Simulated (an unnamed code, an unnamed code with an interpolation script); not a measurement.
**Na3Sb (P6_3/mmc): quasiparticle bands by Wannier interpolation**

Aim: the G0W0 bands of Na3Sb (P6_3/mmc) along the symmetry lines, with the gap off the mesh.

Calculated with the unnamed code; LDA, Wannier functions and G0W0, plane waves, PAW.

## Step 1: The starting structure

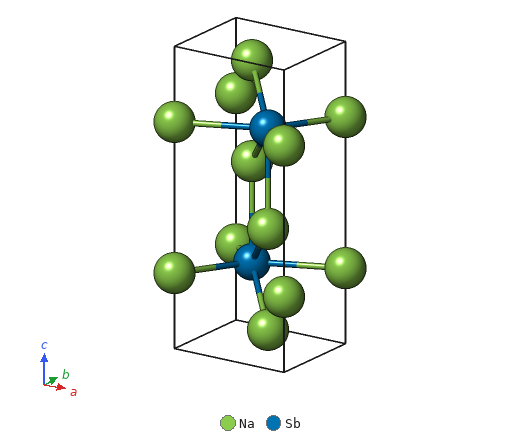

Start, viewed slightly off an axis; sodium green, antimony blue. Bonds to atoms that aren't drawn are left out. Some periodic images of atoms are drawn too.

Structure file:

```cif
data_structure
_symmetry_space_group_name_H-M 'P6_3/mmc'
_symmetry_Int_Tables_number 194
_cell_length_a 5.3550
_cell_length_b 5.3550
_cell_length_c 9.4960
_cell_angle_alpha 90.000
_cell_angle_beta 90.000
_cell_angle_gamma 120.000
_cell_volume 235.83
loop_
_atom_site_label
_atom_site_type_symbol
_atom_site_symmetry_multiplicity
_atom_site_Wyckoff_symbol
_atom_site_fract_x
_atom_site_fract_y
_atom_site_fract_z
_atom_site_occupancy
Na1 Na 2 b 0.00000 0.00000 0.25000 1
Na2 Na 4 f 0.33333 0.66667 0.58300 1
Sb1 Sb 2 c 0.33333 0.66667 0.25000 1
```

The cell and positions come from the Crystallography Open Database and are kept as given unless a step says otherwise. Spin-orbit coupling is left out unless a step names it.

## Step 2: LDA bands

Levels along a band path, at the cheap level, show where the edges lie and whether the meshes to come will hold them.

This step: DFT, LDA, plane waves, PAW; PAW set soft_1.

Input file input.yaml:

```yaml
crystal:
  lattice:
    - [5.355, 0.0, 0.0]
    - [-2.6775, 4.6375660373, 0.0]
    - [0.0, 0.0, 9.496]
  atoms:
    - { symbol: Na, position: [0.0, 0.0, 0.25] }
    - { symbol: Na, position: [0.0, 0.0, 0.75] }
    - { symbol: Na, position: [0.3333333333, 0.6666666667, 0.583] }
    - { symbol: Na, position: [0.6666666667, 0.3333333333, 0.083] }
    - { symbol: Na, position: [0.3333333333, 0.6666666667, 0.917] }
    - { symbol: Na, position: [0.6666666667, 0.3333333333, 0.417] }
    - { symbol: Sb, position: [0.3333333333, 0.6666666667, 0.25] }
    - { symbol: Sb, position: [0.6666666667, 0.3333333333, 0.75] }
kpoints:
  mp_grid: { grid: [6, 6, 2] }
  band_path:
    path:
      - [[0.0, 0.0, 0.0], [0.5, 0.0, 0.0], [0.33333333, 0.33333333, 0.0], [0.0, 0.0, 0.0], [0.0, 0.0, 0.5], [0.5, 0.0, 0.5], [0.33333333, 0.33333333, 0.5], [0.0, 0.0, 0.5]]
      - [[0.5, 0.0, 0.5], [0.5, 0.0, 0.0]]
      - [[0.33333333, 0.33333333, 0.5], [0.33333333, 0.33333333, 0.0]]
    npoints: 10
hamiltonian:
  xc: lda
  pseudopotentials: { kind: paw, paw: { folder: soft_1 }, xc_functional: pbe }
scf:
  occupations: { method: fermi_dirac, width: 0.02 }
  n_extra_bands: 125
output:
  eigenvalues: true
  forces: true
  stress: true
  fatbands: true
  write_density: true
  write_potential: true
  elf: true
  volumetric_format: npy
```

Run with:

```console
> dft run input.yaml --threads 2 --pin off --max-ram 92160MiB --backend cuda --events-out ev --progress --plain --runs-dir out --devices 1 --max-vram 13GiB
```

Numbers of over 12 decimals in the logs are rounded to 6 here.

Output:

```text
scf.n_extra_bands = 125 over 42 filled bands (N_el = 84.0): the run solves 167 bands
GPUs: using 1 of 1 available (devices: 1).
Engine: dft, x86_64-unknown-linux-gnu
Pseudopotentials: kind: paw
Pseudopotential: Na, paw, valence charge 9, recommended cutoff 420 eV (normal), soft_1/Na.paw
Pseudopotential: Sb, paw, valence charge 15, recommended cutoff 420 eV (normal), soft_1/Sb.paw
Functional definition: SPW92
  exchange = slater_x
  correlation = pw_c
device memory: the entry about to start is reckoned to put 4.7 GiB on a device that reports 39.4 GiB free (of which the cap on the GPU budget leaves the run 13.0 GiB)
GPU FFT provider: cuFFT
GPU libraries: cuBLAS 13.8.2, cuFFT 12.4.0, cuSOLVER 12.3.4
Crystal: 8 atoms, lattice volume = 235.825 Å³
Basis set: ecut = 420 eV, 4585 PW (Γ)
Bands: 167, of which v1, the nominal top of the filled ones, is band 42 counted from 1 (41 counted from 0)
Symmetry: 24 space group operations
Space group: P63/mmc (ITA 194), of the structure as read, at distance tolerance 6.2e-5 Å
k-points: 14 of 72
Non-local potential: Na, projectors of the file, l = 0: 3, l = 1: 2, l = 2: 1
Non-local potential: Sb, projectors of the file, l = 0: 2, l = 1: 2, l = 2: 2, l = 3: 1
PAW form: soft (Blöchl's): semilocal exchange-correlation on the pseudo side does not see the compensation charge
PAW frozen core: Na, regenerated for the run's functional, and the local potential with it (the file was generated under x = pbe(κ = 0.804, μ = 0.219515), c = pbe(β = 0.066725))
PAW frozen core: Sb, regenerated for the run's functional, and the local potential with it (the file was generated under x = pbe(κ = 0.804, μ = 0.219515), c = pbe(β = 0.066725))
PAW one-centre angular grid: Na, 110 points (default); XC on 64 Gauss nodes
PAW one-centre angular grid: Sb, 590 points (default); XC on 64 Gauss nodes
Initial density: superposition of atomic densities (chi_scale 0.1, normalization cell, long waves kept (reshape's long-wave potential 0.00 eV rms))
Initial wavefunctions: pseudopotential atomic-orbital guess
GPU buffer pool allocated for 82944 grid points (all kernels)
GPU transforms: local potential and band sums: pruned to the plane-wave sphere, on 36×36×64
Functional: x = slater, c = lda
SCF iter   1: F=—  HF=-21476.467948 eV  |F-HF|=—  |Δ(HF+E_count)|=         —  Δρ=3.56e-2  dr2=3.53e0  ethr=3.10e-3  ⟨swp⟩=6.0  Hψ=9248  notcnv=0  defer=1169
preconditioner: auto → Resta (q_TF=auto, 2.297 Å⁻¹)  ε∞=1.2  [insulator: Δε(μ)=1.027 eV  Ē_g=22.328 eV  σ=0.020 eV  W_gap=0.63  n_scr=36 (ndim 8)  ℏωp=9.7 eV  f_vac=0.000  D(μ)=0.96/eV (n_scr^D=2)  ε∞_Penn≈1.2]
SCF iter   2: F=—  HF=-21475.094421 eV  |F-HF|=—  |Δ(HF+E_count)|=    1.37e0  Δρ=1.03e-2  dr2=3.05e-1  ethr=3.10e-3  ⟨swp⟩=3.0  Hψ=3302  notcnv=0  defer=1648
SCF iter   3: F=—  HF=-21475.026609 eV  |F-HF|=—  |Δ(HF+E_count)|=   6.78e-2  Δρ=2.95e-3  dr2=2.25e-2  ethr=3.63e-4  ⟨swp⟩=3.0  Hψ=1284  notcnv=0  defer=1654
SCF iter   4: F=—  HF=-21475.026209 eV  |F-HF|=—  |Δ(HF+E_count)|=   4.00e-4  Δρ=2.09e-4  dr2=1.91e-4  ethr=2.68e-5  ⟨swp⟩=2.0  Hψ=831  notcnv=0  defer=1654
SCF iter   5: F=—  HF=-21475.025785 eV  |F-HF|=—  |Δ(HF+E_count)|=   4.24e-4  Δρ=4.47e-5  dr2=2.54e-6  ethr=2.28e-7  ⟨swp⟩=3.0  Hψ=1172  notcnv=0  defer=1654
SCF iter   6: F=—  HF=-21475.026130 eV  |F-HF|=—  |Δ(HF+E_count)|=   3.45e-4  Δρ=1.11e-5  dr2=1.42e-7  ethr=1.19e-10  ⟨swp⟩=17.9  Hψ=23315  notcnv=0
SCF iter   7: F=-21475.026130 eV  HF=-21475.026130 eV  |F-HF|=1.86e-9  |Δ(HF+E_count)|=   2.58e-8  Δρ=1.34e-6  dr2=5.81e-9  ethr=1.19e-10  ⟨swp⟩=8.2  Hψ=6431  notcnv=0
SCF 1 converged in 7 iterations: F = -21475.026130 eV  dr2 = 5.81e-9
[...]
device memory: the entry about to start is reckoned to put 4.3 GiB on a device that reports 39.3 GiB free (of which the cap on the GPU budget leaves the run 13.0 GiB)
NSCF: frozen V_eff on 93 k-points
SCF converged after 7 iterations
Free energy (F): -21475.026130 eV
Harris-Foulkes:  -21475.026130 eV  (|F-HF|=1.86e-9)
Internal energy: -21475.026125 eV  (E = F + TS)
E sigma→0 (E₀):  -21475.026127 eV
Entropy (-TS):   -0.000005 eV (-0.001 meV/atom)
Fermi energy:    3.585173 eV
--- Per-component energies (eV) ---
  E_band       = -1781.415618
  E_kinetic    = 1008.353094
  E_local      = -12776.246296  (includes V_loc(G=0)·N_el)
  E_nonlocal   = 2464.268502
  E_hartree    = 4653.661783
  E_xc         = -411.917985
  E_vxc        = -462.322514  (∫ρ·V_xc dr)
  E_paw        = -10443.647338  (= ΣΔE_a)
  E_vpaw       = -1322.792195  (= ΣTr[D̂ρ^β])
  E_aug_tail   = 0.000344  (compensation charges beyond the density's cutoff)
  E_ewald      = -5971.461191
  E_core_change = 1.962962  (= ΣΔE_core)
  E_smearing   = -0.000005  (= −TS)
  E_closure    = -0.000000  (closes the sum)
  Σ components = -21475.026130   (vs F -21475.026130, Δ=0.00e0)
--- Forces (eV/Å), atoms counted from 1 ---
  atom   1  Na     0.00000000    -0.00000000     0.00000000
  atom   2  Na     0.00000000     0.00000000     0.00000000
  atom   3  Na    -0.00000000    -0.00000000    -0.02231996
  atom   4  Na    -0.00000000     0.00000000    -0.02231996
  atom   5  Na    -0.00000000    -0.00000000     0.02231996
  atom   6  Na    -0.00000000     0.00000000     0.02231996
  atom   7  Sb     0.00000000    -0.00000000     0.00000000
  atom   8  Sb    -0.00000000     0.00000000     0.00000000
  max |Σ_I F_I| component: 2.05e-17 eV/Å
--- Stress (GPa, compression-positive) ---
       -1.634096       0.000000       0.000000
        0.000000      -1.634096       0.000000
        0.000000       0.000000      -1.393045
  P = ⅓ Tr σ = -1.5537 GPa (-15.537 kbar)
--- Band table (eV; the first three rows and the last of 14) ---
  k-point 0: bands = [... 38 lower, 3.2545, 3.2545, 3.4183, 3.4183, 3.7358, 5.1766, 7.0829, 7.1830, ... 121 higher]
  k-point 1: bands = [... 38 lower, 3.3348, 3.3348, 3.3348, 3.3348, 5.0147, 5.0147, 6.9449, 6.9449, ... 121 higher]
  k-point 2: bands = [... 38 lower, 2.6094, 3.0820, 3.1828, 3.3490, 4.6638, 5.8308, 6.6825, 6.8186, ... 121 higher]
  k-point 13: bands = [... 38 lower, 1.8576, 1.8576, 2.9317, 2.9317, 5.7137, 5.7137, 5.8244, 5.8244, ... 121 higher]
```

Elapsed: 18 s, on 1 × NVIDIA H100 80GB HBM3 (shared by 6 runs) with 2 threads of AMD EPYC 7R13 (Zen 3), shared host; peak memory 1.2 GiB; 20 s of CPU time.

Numbers from this step:

* pressure: -1.554 GPa
* filled bands: 42
* gap: 0.3175 eV
* valence top at: Γ
* conduction bottom at: Γ
* least direct gap: 0.3175 eV

The gap is direct, at Γ.

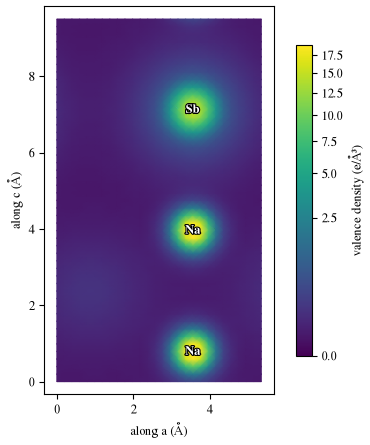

Valence density in the ac plane at fractional y = 0.333, with atoms of Na and Sb within 0.2 Å of it. It is the smooth field of the valence electrons, not physical close to the nuclei. The colour scale is stretched toward low values.

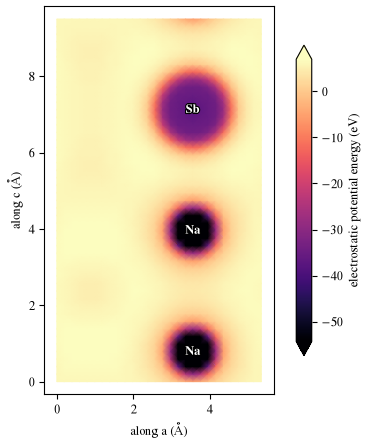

Electrostatic potential energy in the ac plane at fractional y = 0.333, with atoms of Na and Sb within 0.2 Å of it. With pseudopotentials it is smooth inside the atoms' cores, unlike the true potential.

## Step 3: Wannier functions (Na:3s Sb:5p) on 12×12×4

Localised functions give a small Hamiltonian that interpolates between mesh points at no cost.

This step: maximally localised Wannier functions, LDA, plane waves, PAW; PAW set soft_1.

input.yaml, the sections that differ from step 2:

```yaml
kpoints:
  mp_grid: { grid: [6, 6, 2] }
scf:
  occupations: { method: fixed }
  n_extra_bands: 125
output:
  wannier:
    kmesh: [12, 12, 4]
    projections: [{ species: Na, l: s, shell: 3 }, { species: Sb, l: p, shell: 5 }]
    minimise: true
    write_hr: true
    seedname: w
    conv_tol: 1.0e-06
    max_iter: 20000
    stability_check: false
    disentanglement:
      window: [0.99, 11.1]
      frozen_window: [0.99, 4.84]
      conv_tol: 1.0e-08
# crystal, hamiltonian: as in step 2
```

Output:

```text
[...]
GPUs: using 1 of 1 available (devices: 1).
[...]
GPU FFT provider: cuFFT
GPU libraries: cuBLAS 13.8.2, cuFFT 12.4.0, cuSOLVER 12.3.4
Crystal: 8 atoms, lattice volume = 235.825 Å³
Basis set: ecut = 420 eV, 4585 PW (Γ)
Bands: 167, of which v1, the nominal top of the filled ones, is band 42 counted from 1 (41 counted from 0)
Symmetry: 24 space group operations
[...]
k-points: 14 of 72
[...]
GPU buffer pool allocated for 82944 grid points (all kernels)
[...]
SCF iter   1: F=—  HF=-21476.467844 eV  |F-HF|=—  |Δ(HF+E_count)|=         —  Δρ=3.56e-2  dr2=3.52e0  ethr=3.10e-3  ⟨swp⟩=4.6  Hψ=7975  notcnv=0  defer=1715
[...]
SCF iter   8: F=-21475.026130 eV  HF=-21475.026130 eV  |F-HF|=5.42e-10  |Δ(HF+E_count)|=   1.54e-8  Δρ=7.35e-7  dr2=1.54e-9  ethr=1.04e-10  ⟨swp⟩=1.0  Hψ=3584  notcnv=0
SCF 1 converged in 8 iterations: F = -21475.026130 eV  dr2 = 1.54e-9
[...]
NSCF: frozen V_eff on 14 k-points
the band table was solved once the SCF had ended and its energy, with any forces and stress, was formed, with the checks that follow a solve (7825 applications of the Hamiltonian). They found nothing against the state; the energy, forces and stress were not computed again (output.eigenvalues in the input reference)
[...]
the Wannier pass solved 61 of the 576 points of its mesh, and has the states at the others by symmetry: states obtained by the crystal's operations at points that were solved too leave a residual of 4.92e-13 eV (read by the count's bands and the next), within 6.67e-6 eV
SCF converged after 8 iterations
Free energy (F): -21475.026130 eV
[...]
Internal energy: -21475.026130 eV  (E = F + TS)
E sigma→0 (E₀):  -21475.026130 eV
Fermi energy:    3.418320 eV
[...]
--- Band table (eV; the first three rows and the last of 14) ---
  k-point 0: bands = [... 38 lower, 3.2546, 3.2546, 3.4183, 3.4183, 3.7358, 5.1766, 7.0829, 7.1830, ... 121 higher]
  k-point 1: bands = [... 38 lower, 3.3349, 3.3349, 3.3349, 3.3349, 5.0147, 5.0147, 6.9449, 6.9449, ... 121 higher]
  k-point 2: bands = [... 38 lower, 2.6094, 3.0820, 3.1828, 3.3491, 4.6638, 5.8309, 6.6825, 6.8186, ... 121 higher]
  k-point 13: bands = [... 38 lower, 1.8576, 1.8576, 2.9317, 2.9317, 5.7137, 5.7137, 5.8244, 5.8244, ... 121 higher]
Wannier search: line search 1 of at most 20000: gauge-dependent spread (as the search counts it) 6.2467828 Å², largest recent change 8.2e-1 Å² against conv_tol 1.0e-6 Å², 0 stops escaped
WARN: <dir> 650 periodic images of 596 elements of H(R) lie 4.88e-4 to 1.95e-3 Å beyond their element's nearest image, near the 9.77e-4 Å window within which an element is shared among its images; whether they share it moves the interpolated H(k) by 2.2e-3 eV (Frobenius norm, root mean square over the Brillouin zone); at the model's own mesh points H(k) does not change
```

Elapsed: 42 s, on 1 × NVIDIA H100 80GB HBM3 (shared by 6 runs) with 2 threads; peak memory 3 GiB; 47 s of CPU time.

This step gave:

```
gauge-invariant spread     : 61.02 Å²
diagonal spread            : 0.3111 Å²
off-diagonal spread        : 4.671 Å²
total spread               : 66.00 Å²
least projectability       : 0.3724
localisation steps         : 43
disentanglement steps      : 712
r.m.s. interpolation error : 9.28e-4 eV
r.m.s. error near the gap  : 9.03e-4 eV
```

Near the gap the model misses directly solved bands by 0.9 meV r.m.s. and by 8 meV at most in the window tested. This tests the starting bands, not the corrections carried with them.

Wannier functions, by row:

```csv
function,x (Å),y (Å),z (Å),spread (Å²),nearest atom,distance (Å)
1,0,0,2.374,7.984,Na1,0
2,0,0,7.122,7.984,Na2,0
3,0,3.092,6.06,6.798,Na3,0.523
4,2.677,1.546,1.312,6.798,Na4,0.523
5,0,3.092,8.184,6.798,Na5,0.523
6,2.677,1.546,3.436,6.798,Na6,0.523
7,0,3.092,2.374,3.797,Sb7,0
8,0,3.087,2.374,3.812,Sb7,0.005
9,0,3.096,2.374,3.812,Sb7,0.005
10,2.678,1.546,7.122,3.797,Sb8,0
11,2.677,1.551,7.122,3.812,Sb8,0.005
12,2.677,1.541,7.122,3.812,Sb8,0.005
```

Frozen up to 1.42 eV; above it the model need not follow the bands. Electronic bands along the path, in eV, zero at the valence-band top:

```csv
point,band 39,band 40,band 41,band 42,band 43,band 44,band 45,band 46
Γ,-0.16,-0.16,0.00,0.00,0.32,1.76,4.16,5.32
M,-1.27,-0.71,-0.69,-0.31,1.85,2.31,2.40,3.92
K,-1.63,-1.19,-0.91,-0.91,3.52,3.63,3.63,4.04
Γ,-0.16,-0.16,0.00,0.00,0.32,1.76,4.16,5.32
A,-0.08,-0.08,-0.08,-0.08,1.60,1.60,3.68,3.68
L,-0.70,-0.70,-0.52,-0.52,1.47,1.47,2.81,2.81
H,-1.56,-1.56,-0.49,-0.49,2.47,2.47,4.10,4.10
A,-0.08,-0.08,-0.08,-0.08,1.60,1.60,3.68,3.68
jump to L,-0.70,-0.70,-0.52,-0.52,1.47,1.47,2.81,2.81
M,-1.27,-0.71,-0.69,-0.31,1.85,2.31,2.40,3.92
jump to H,-1.56,-1.56,-0.49,-0.49,2.47,2.47,4.10,4.10
K,-1.63,-1.19,-0.91,-0.91,3.52,3.63,3.63,4.04
```

The same for Kohn-Sham, solved directly:

```csv
point,band 39,band 40,band 41,band 42,band 43,band 44,band 45,band 46
Γ,-0.16,-0.16,0.00,0.00,0.32,1.76,3.66,3.76
M,-1.27,-0.71,-0.69,-0.31,1.82,1.84,2.11,3.62
K,-1.63,-1.19,-0.91,-0.91,1.44,3.47,3.63,3.63
Γ,-0.16,-0.16,0.00,0.00,0.32,1.76,3.66,3.76
A,-0.08,-0.08,-0.08,-0.08,1.60,1.60,3.53,3.53
L,-0.70,-0.70,-0.52,-0.52,1.43,1.43,2.81,2.81
H,-1.56,-1.56,-0.49,-0.49,2.30,2.30,2.41,2.41
A,-0.08,-0.08,-0.08,-0.08,1.60,1.60,3.53,3.53
L,-0.70,-0.70,-0.52,-0.52,1.43,1.43,2.81,2.81
M,-1.27,-0.71,-0.69,-0.31,1.82,1.84,2.11,3.62
H,-1.56,-1.56,-0.49,-0.49,2.30,2.30,2.41,2.41
K,-1.63,-1.19,-0.91,-0.91,1.44,3.47,3.63,3.63
```

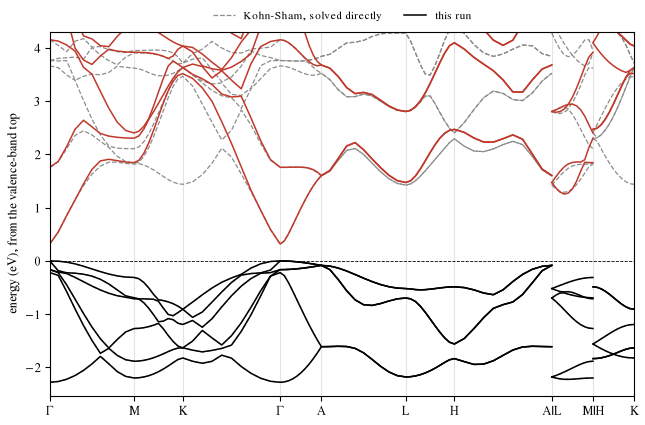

Electronic bands along the path; lines of filled and empty bands in two colours; dashed: Kohn-Sham, solved directly.

(Continued in part 2 of 3.)

[Paths, hosts, dates, memory and timing lines, banners, echoed tables and standing remarks are left out of the program output.]

[Logs are printed without paths, hosts, clocks, repeated set-up lines and the standing remarks that a program may print on its own settings, such as how far it seeks lower states.]

[Runs of the session that timed out or met a known fault of the program may be left out.]

[Hosts, paths, dates, database ids (printed as entryN), source tags and the programs' standing remarks are cut or masked in the printed files.]
